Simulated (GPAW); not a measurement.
# Bands of AlN along high-symmetry lines

AlN, hexagonal, space group P6₃mc (No. 186), with a = 3.113 Å and c = 4.981 Å. The plot shows bands computed with LDA in GPAW (a plane-wave cutoff of 600 eV). Dots are the computed points. Zero is the top of the valence band.

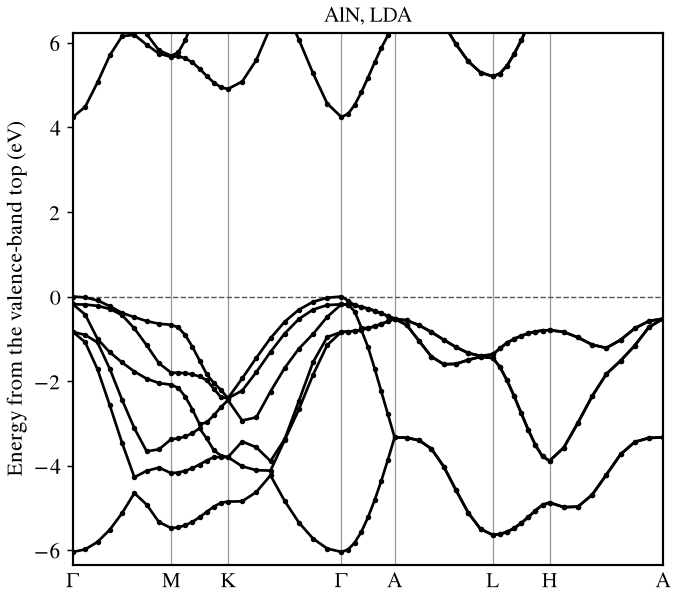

## Exercises

1. Where on the path does the valence band peak?
2. Where is the bottom of the conduction band?
3. Is the gap on this path direct, and how large is it?

## Answers

1. At Γ.
2. At Γ.
3. Direct, 4.25 eV.

LDA as a rule gives too small a gap, so the measured one is probably larger.

Measured cost of this study's runs, whether or not they are used above (GPAW, LDA, AlN, 4 atoms, cutoff 600 eV), all on 8 MPI ranks of Intel Xeon Platinum 8259CL at 2.50GHz (Skylake/Cascade Lake), shared host:

| run | k-mesh | wall time |
| --- | --- | --- |
| SCF | 9×9×6 | 9.1 s |
| bands | – | 8.3 s |

Each time is that of one step. Some steps read the files of earlier runs, which need not all be listed here.
